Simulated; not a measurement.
# C, C2 sheet, C4 slab and more: relaxing cell and atoms, single point and relaxing the atoms, part 2 of 2

Aim: for C, C2 sheet, C4 slab and more, 6 runs in a chain (relaxing cell and atoms, single point and relaxing the atoms).

DFT r2SCAN, scalar-relativistic, plane waves, PAW. Earlier steps stand in the parts before.

**4. Relaxing the atoms: C4 slab**

input.yaml

```yaml
crystal:
  lattice:
    - [2.46, 0.0, 0.0]
    - [-1.23, 2.1304224933, 0.0]
    - [0.0, 0.0, 21.35]
  atoms:
    - { symbol: C, position: [0.0, 0.0, 0.5784543326] }
    - { symbol: C, position: [0.3333333333, 0.6666666667, 0.5784543326] }
    - { symbol: C, position: [0.0, 0.0, 0.4215456674] }
    - { symbol: C, position: [0.6666666667, 0.3333333333, 0.4215456674] }
scf:
  occupations: { method: gaussian, width: 0.05 }
output:
  forces: true
hamiltonian:
  xc: r2scan
kpoints:
  mp_grid: { grid: [12, 12, 1] }
relax:
  f_tol: 0.003
  max_steps: 40
```

Started as:

```sh
$ dft run input.yaml --threads 8 --pin off --max-ram 14336MiB --backend cpu --events-out ev --progress --plain --runs-dir out
```

Standard output, shortened:

```text
Warning: RAYON_NUM_THREADS=8 ignored (pool sized by the plan → 8); use --threads N
[...]
Pseudopotentials: kind: paw
Pseudopotential: C, paw, valence charge 4, recommended cutoff 500 eV (meta_gga), C.paw
Functional definition: r2SCAN
[...]
Crystal: 4 atoms, lattice volume = 111.892 Å³
Basis set: ecut = 500 eV, 2879 PW (Γ), exchange–correlation on 72×72×640 points (64 copies of the dense FFT grid, shifted against one another)
Bands: 12, of which v1, the nominal top of the filled ones, is band 8 counted from 1 (7 counted from 0)
Symmetry: 12 space group operations
Space group: P-3m1 (ITA 164), of the structure as read, at distance tolerance 4.8e-5 Å
k-points: 19 of 144
[...]
SCF iter   1: F=—  HF=-1006.547593 eV  |F-HF|=—  |Δ(HF+E_count)|=         —  Δρ=4.40e-3  dr2=8.60e-3  dr2_τ=8.15e-1  ethr=1.77e-3  ⟨swp⟩=7.0  Hψ=1630  notcnv=0
[...]
Free energy (F): -1006.629704 eV
[...]
E sigma→0 (E₀):  -1006.629312 eV
Entropy (-TS):   -0.000784 eV (-0.196 meV/atom)
Fermi energy:    -0.739897 eV
[...]
--- Forces (eV/Å), atoms counted from 1 ---
  atom   1  C     -0.00000000    -0.00000000     0.00151834
  atom   2  C      0.00000000     0.00000000    -0.00086008
  atom   3  C      0.00000000     0.00000000    -0.00151834
  atom   4  C     -0.00000000    -0.00000000     0.00086008
[...]
--- Relaxed structure (6 steps of the walk, 5 accepted, 0 SCFs on fresh bases) ---
  F+E_penalty+E_count = -1006.62970418 eV   max|allowed force component| = 1.522e-3 eV/Å
  atoms:
    - { symbol: C, position: [2.0846140602234305e-18, 9.04013147833226e-35, 0.5816995509247547] }
    - { symbol: C, position: [0.3333333333333333, 0.6666666666666667, 0.5817220958292847] }
    - { symbol: C, position: [-2.084614060223429e-18, -3.013377159444087e-35, 0.4183004490752453] }
    - { symbol: C, position: [0.6666666666666667, 0.3333333333333333, 0.4182779041707153] }
```

Wall time 3 s (8 threads of Intel Xeon 6975P-C (Granite Rapids), shared host); peak memory 0.64 GiB.

Relaxation path:

```
step  energy from step 1 (eV/cell)  largest force component (eV/Å)
   1                        0.0000                          0.0316
   2                        0.0020                          0.0242
   3                       -0.0026                          0.0057
   4                       -0.0027                          0.0280
   5                       -0.0028                          0.0015
   6                       -0.0028                          0.0015
```

Step 1 is the start. Step 2 was tried and not accepted.

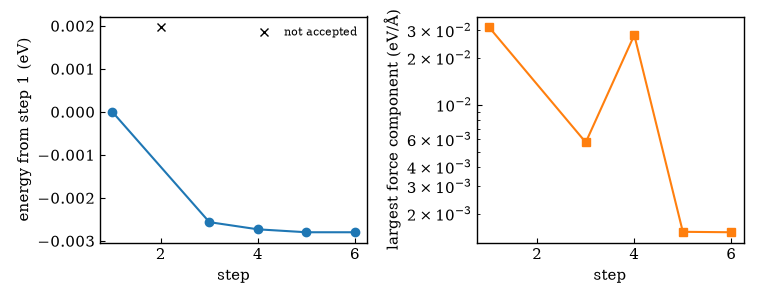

Energy and largest force along the relaxation.

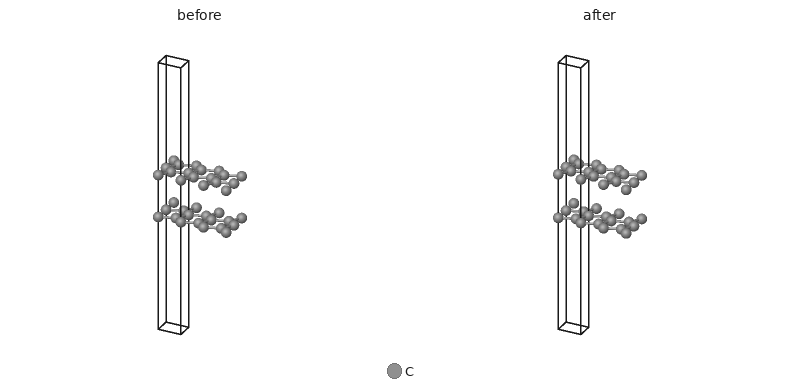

Before and after, at one scale. The change is too small to see at this scale.

**5. Relaxing the atoms**

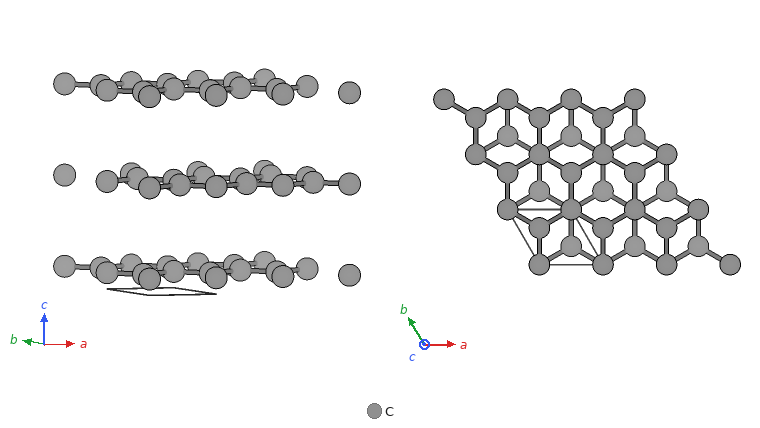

The structure of this step (carbon grey).

input.yaml

```yaml
crystal:
  lattice:
    - [2.46, 0.0, 0.0]
    - [-1.23, 2.1304224933, 0.0]
    - [0.0, 0.0, 24.7]
  atoms:
    - { symbol: C, position: [0.0, 0.0, 0.6356275304] }
    - { symbol: C, position: [0.3333333333, 0.6666666667, 0.6356275304] }
    - { symbol: C, position: [0.0, 0.0, 0.5] }
    - { symbol: C, position: [0.6666666667, 0.3333333333, 0.5] }
    - { symbol: C, position: [0.0, 0.0, 0.3643724696] }
    - { symbol: C, position: [0.3333333333, 0.6666666667, 0.3643724696] }
scf:
  occupations: { method: gaussian, width: 0.05 }
output:
  forces: true
hamiltonian:
  xc: r2scan
kpoints:
  mp_grid: { grid: [12, 12, 1] }
relax:
  f_tol: 0.003
  max_steps: 40
```

Started as:

```sh
$ dft run input.yaml --threads 8 --pin off --max-ram 14336MiB --backend cpu --events-out ev --progress --plain --runs-dir out
```

Standard output, shortened:

```text
[...]
SCF converged after 4 iterations
an eigenvalue changed by more than its tolerance at an iteration that met the thresholds in force, so the SCF went on 2 times, its first undamped step at iteration 3: the last check found none over its tolerance
Free energy (F): -1509.960702 eV
[...]
E sigma→0 (E₀):  -1509.959924 eV
Entropy (-TS):   -0.001557 eV (-0.259 meV/atom)
Fermi energy:    0.312423 eV
[...]
--- Forces (eV/Å), atoms counted from 1 ---
  atom   1  C      0.00000000     0.00000000     0.00109365
  atom   2  C     -0.00000000    -0.00000000    -0.00092587
  atom   3  C      0.00000000    -0.00000000     0.00000000
  atom   4  C      0.00000000     0.00000000     0.00000000
  atom   5  C      0.00000000     0.00000000    -0.00109365
  atom   6  C     -0.00000000    -0.00000000     0.00092587
[...]
--- Relaxed structure (4 steps of the walk, 4 accepted, 0 SCFs on fresh bases) ---
  F+E_penalty+E_count = -1509.96070180 eV   max|allowed force component| = 1.087e-3 eV/Å
  atoms:
    - { symbol: C, position: [-1.2335811384544449e-17, -1.8503717079240055e-17, 0.6420422846998977] }
    - { symbol: C, position: [0.33333333333333326, 0.6666666666666665, 0.6420549267610821] }
    - { symbol: C, position: [-1.2335811384544461e-17, -1.8503717079240065e-17, 0.4999999999999999] }
    - { symbol: C, position: [0.6666666666666667, 0.33333333333333326, 0.4999999999999999] }
    - { symbol: C, position: [-1.2335811384544446e-17, -1.8503717079240055e-17, 0.3579577153001021] }
    - { symbol: C, position: [0.33333333333333326, 0.6666666666666665, 0.3579450732389177] }
```

Wall time 4.2 s (8 threads of Intel Xeon 6975P-C (Granite Rapids), shared host); peak memory 0.67 GiB.

Over 4 steps the energy fell by 0.007 eV, and no atom moved more than 0.16 Å.

**6. Relaxing the atoms**

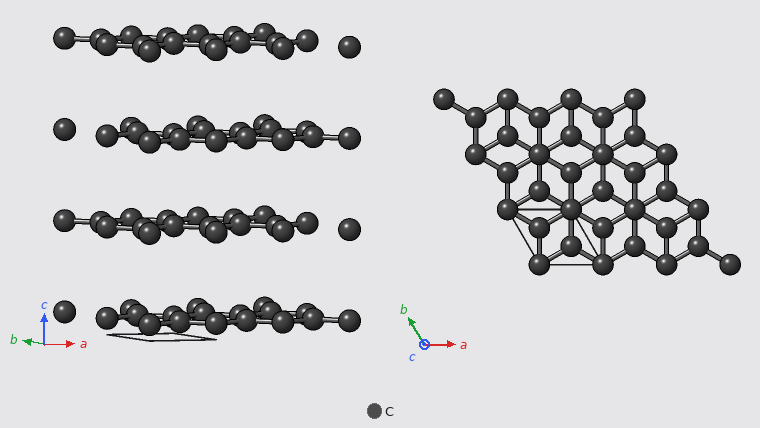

The structure of this step (carbon dark grey).

input.yaml

```yaml
crystal:
  lattice:
    - [2.46, 0.0, 0.0]
    - [-1.23, 2.1304224933, 0.0]
    - [0.0, 0.0, 28.05]
  atoms:
    - { symbol: C, position: [0.0, 0.0, 0.679144385] }
    - { symbol: C, position: [0.3333333333, 0.6666666667, 0.679144385] }
    - { symbol: C, position: [0.0, 0.0, 0.559714795] }
    - { symbol: C, position: [0.6666666667, 0.3333333333, 0.559714795] }
    - { symbol: C, position: [0.0, 0.0, 0.440285205] }
    - { symbol: C, position: [0.3333333333, 0.6666666667, 0.440285205] }
    - { symbol: C, position: [0.0, 0.0, 0.320855615] }
    - { symbol: C, position: [0.6666666667, 0.3333333333, 0.320855615] }
scf:
  occupations: { method: gaussian, width: 0.05 }
output:
  forces: true
hamiltonian:
  xc: r2scan
kpoints:
  mp_grid: { grid: [12, 12, 1] }
relax:
  f_tol: 0.003
  max_steps: 40
```

Started as:

```sh
$ dft run input.yaml --threads 8 --pin off --max-ram 14336MiB --backend cpu --events-out ev --progress --plain --runs-dir out
```

Standard output, shortened:

```text
Warning: RAYON_NUM_THREADS=8 ignored (pool sized by the plan → 8); use --threads N
[...]
Pseudopotentials: kind: paw
Pseudopotential: C, paw, valence charge 4, recommended cutoff 500 eV (meta_gga), C.paw
Functional definition: r2SCAN
[...]
Crystal: 8 atoms, lattice volume = 147.006 Å³
Basis set: ecut = 500 eV, 3805 PW (Γ), exchange–correlation on 72×72×864 points (64 copies of the dense FFT grid, shifted against one another)
Bands: 24, of which v1, the nominal top of the filled ones, is band 16 counted from 1 (15 counted from 0)
Symmetry: 12 space group operations
Space group: P-3m1 (ITA 164), of the structure as read, at distance tolerance 5.3e-5 Å
k-points: 19 of 144
[...]
SCF iter   1: F=—  HF=-2013.129008 eV  |F-HF|=—  |Δ(HF+E_count)|=         —  Δρ=5.38e-3  dr2=2.03e-2  dr2_τ=1.63e0  ethr=1.77e-3  ⟨swp⟩=9.5  Hψ=2776  notcnv=0
[...]
  atom   6  C     -0.00000000     0.00000000    -0.00029316
  atom   7  C     -0.00000000     0.00000000     0.00025124
  atom   8  C      0.00000000    -0.00000000    -0.00012957
[...]
--- Relaxed structure (6 steps of the walk, 5 accepted, 0 SCFs on fresh bases) ---
  F+E_penalty+E_count = -2013.29408797 eV   max|allowed force component| = 2.912e-4 eV/Å
  atoms:
    - { symbol: C, position: [7.065438146083499e-18, -1.0124947255732131e-32, 0.6875162529487189] }
    - { symbol: C, position: [0.3333333333333333, 0.6666666666666667, 0.6875287839294689] }
    - { symbol: C, position: [2.6199984558411133e-18, 7.232105182665809e-33, 0.5628192424022191] }
    - { symbol: C, position: [0.6666666666666667, 0.3333333333333333, 0.5628105021044371] }
    - { symbol: C, position: [-2.619998455841113e-18, -9.160666564710023e-33, 0.43718075759778074] }
    - { symbol: C, position: [0.3333333333333333, 0.6666666666666667, 0.43718949789556283] }
    - { symbol: C, position: [-7.065438146083513e-18, 5.303543800621592e-33, 0.31248374705128096] }
    - { symbol: C, position: [0.6666666666666667, 0.3333333333333333, 0.31247121607053074] }
```

Wall time 5.6 s (8 threads of Intel Xeon 6975P-C (Granite Rapids), shared host); peak memory 0.87 GiB.

The steps of the relaxation:

```csv
step,energy from step 1 (eV/cell),largest force component (eV/Å)
1,0.0000,0.0315
2,-0.0086,0.0199
3,-0.0049,0.0252
4,-0.0097,0.0074
5,-0.0101,0.0016
6,-0.0101,0.0003
```

Step 1 is the start. Step 3 was tried and not accepted.

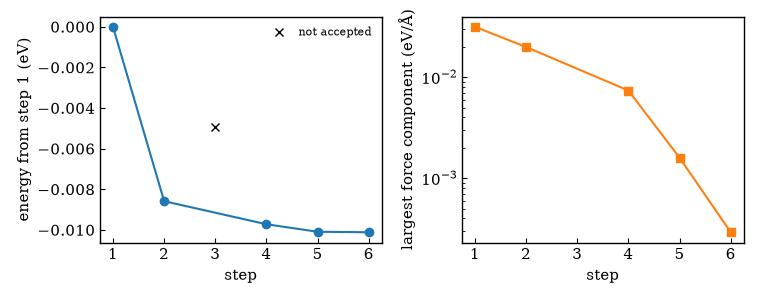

Energy and largest force along the relaxation.

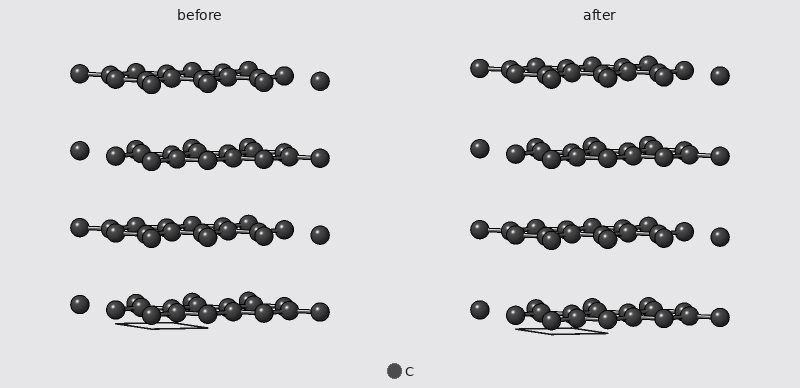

The structure before (left) and after (right) the relaxation, drawn at the same scale.

**7. Relaxing the atoms**

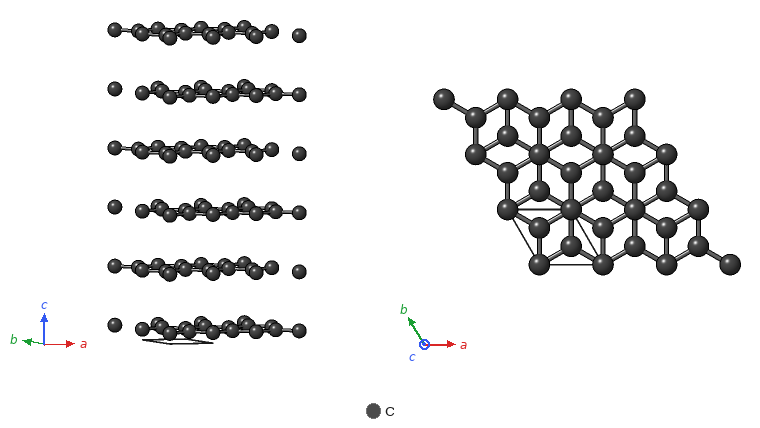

The structure of this step (carbon dark grey).

input.yaml

```yaml
crystal:
  lattice:
    - [2.46, 0.0, 0.0]
    - [-1.23, 2.1304224933, 0.0]
    - [0.0, 0.0, 34.75]
  atoms:
    - { symbol: C, position: [0.0, 0.0, 0.7410071942] }
    - { symbol: C, position: [0.3333333333, 0.6666666667, 0.7410071942] }
    - { symbol: C, position: [0.0, 0.0, 0.6446043165] }
    - { symbol: C, position: [0.6666666667, 0.3333333333, 0.6446043165] }
    - { symbol: C, position: [0.0, 0.0, 0.5482014388] }
    - { symbol: C, position: [0.3333333333, 0.6666666667, 0.5482014388] }
    - { symbol: C, position: [0.0, 0.0, 0.4517985612] }
    - { symbol: C, position: [0.6666666667, 0.3333333333, 0.4517985612] }
    - { symbol: C, position: [0.0, 0.0, 0.3553956835] }
    - { symbol: C, position: [0.3333333333, 0.6666666667, 0.3553956835] }
    - { symbol: C, position: [0.0, 0.0, 0.2589928058] }
    - { symbol: C, position: [0.6666666667, 0.3333333333, 0.2589928058] }
scf:
  occupations: { method: gaussian, width: 0.05 }
output:
  forces: true
hamiltonian:
  xc: r2scan
kpoints:
  mp_grid: { grid: [12, 12, 1] }
relax:
  f_tol: 0.003
  max_steps: 40
```

Started as:

```sh
$ dft run input.yaml --threads 8 --pin off --max-ram 14336MiB --backend cpu --events-out ev --progress --plain --runs-dir out
```

Standard output, shortened:

```text
Warning: RAYON_NUM_THREADS=8 ignored (pool sized by the plan → 8); use --threads N
[...]
Pseudopotentials: kind: paw
Pseudopotential: C, paw, valence charge 4, recommended cutoff 500 eV (meta_gga), C.paw
Functional definition: r2SCAN
[...]
Crystal: 12 atoms, lattice volume = 182.119 Å³
Basis set: ecut = 500 eV, 4705 PW (Γ), exchange–correlation on 72×72×1024 points (64 copies of the dense FFT grid, shifted against one another)
Bands: 36, of which v1, the nominal top of the filled ones, is band 24 counted from 1 (23 counted from 0)
Symmetry: 12 space group operations
Space group: P-3m1 (ITA 164), of the structure as read, at distance tolerance 5.7e-5 Å
k-points: 19 of 144
[...]
SCF iter   1: F=—  HF=-3019.711734 eV  |F-HF|=—  |Δ(HF+E_count)|=         —  Δρ=5.87e-3  dr2=2.93e-2  dr2_τ=2.44e0  ethr=1.77e-3  ⟨swp⟩=15.5  Hψ=5183  notcnv=0  defer=16
[...]
    - { symbol: C, position: [0.3333333333333332, 0.6666666666666665, 0.7525302905773007] }
    - { symbol: C, position: [8.18001996739335e-33, 2.8225299393459604e-32, 0.6518340558109798] }
    - { symbol: C, position: [0.6666666666666667, 0.3333333333333332, 0.6518279035217458] }
    - { symbol: C, position: [-9.960199866766227e-33, 3.636141772395864e-33, 0.5504168057284575] }
    - { symbol: C, position: [0.3333333333333332, 0.6666666666666665, 0.5504217787372317] }
    - { symbol: C, position: [1.804132997868753e-32, 8.69861540026193e-33, 0.4495831942715424] }
    - { symbol: C, position: [0.6666666666666667, 0.3333333333333332, 0.44957822126276814] }
    - { symbol: C, position: [-1.3379073765933172e-32, -3.4935085868488435e-32, 0.34816594418902014] }
    - { symbol: C, position: [0.3333333333333332, 0.6666666666666665, 0.348172096478254] }
    - { symbol: C, position: [-6.107714783291811e-33, -1.1852616827146742e-33, 0.24747956943645436] }
    - { symbol: C, position: [0.6666666666666667, 0.3333333333333332, 0.2474697094226992] }
```

Run time: 11 s. Hardware: 8 threads of Intel Xeon 6975P-C (Granite Rapids), shared host; peak memory 1.1 GiB.

Step by step:

| step | E - E(step 1) (eV/cell) | largest force component (eV/Å) |
| --- | --- | --- |
| 1 | 0.0000 | 0.0314 |
| 2 | -0.0079 | 0.0221 |
| 3 | -0.0165 | 0.0184 |
| 4 | -0.0125 | 0.0253 |
| 5 | -0.0174 | 0.0026 |
| 6 | -0.0174 | 0.0026 |
| 7 | -0.0174 | 0.0003 |
| 8 | -0.0174 | 0.0002 |

Step 1 is the start. Step 4 was tried and not accepted.

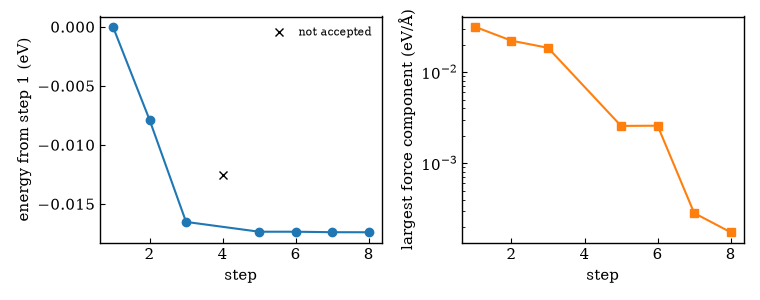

Energy and largest force along the relaxation.

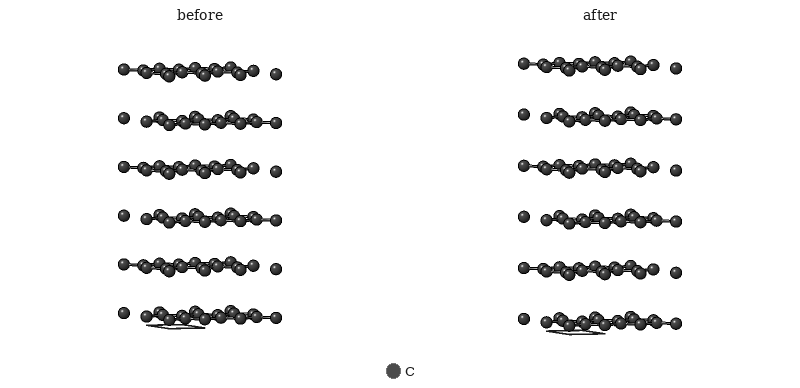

Before and after, at one scale.

**8. The runs side by side**

This closing draws on all 2 parts.

```
step    system   k mesh  energy (eV)  gap on the mesh (eV)    time
   2         C  12×12×4    -1006.665                  0.00   2.5 s
   3  C2 sheet  12×12×1     -503.295                   n/a  0.42 s
   4   C4 slab  12×12×1    -1006.629                   n/a     3 s
   5   C6 slab  12×12×1    -1509.960                   n/a   4.2 s
   6   C8 slab  12×12×1    -2013.293                   n/a   5.6 s
   7  C12 slab  12×12×1    -3019.957                   n/a    11 s
```

Totals of different systems or levels have different zeros; only balanced differences at one level mean anything.

| quantity | value |
| --- | --- |
| relaxed cell, step 2 | a = 2.456 Å, b = 2.456 Å, c = 7.028 Å, α = 90.00°, β = 90.00°, γ = 120.00° |

**Reading.** A measured lattice constant a of C is 2.464 Å (quoted in “The phonon dispersion of graphite by inelastic x-ray scattering”, 2007, arxiv:0705.2418); the calculated 2.456 Å misses it by -0.3 %. 2 values of this kind are on record in papers (2.463 to 2.464 Å); this one was drawn at random among those near their median. A measured lattice constant c of C is 6.712 Å (“The phonon dispersion of graphite by inelastic x-ray scattering”, 2007, arxiv:0705.2418); the calculated 7.028 Å misses it by +4.7 %. 2 values of this kind are on record in papers (6.711 to 6.712 Å); this one was drawn at random among those near their median. That is the cell relaxed with r2SCAN, without thermal expansion or zero-point motion. This level has no dispersion term, which layered crystals need along their stacking axis. Layers here are held mostly by dispersion, which this level lacks, so their spacing and the stiffness across them are unreliable there.
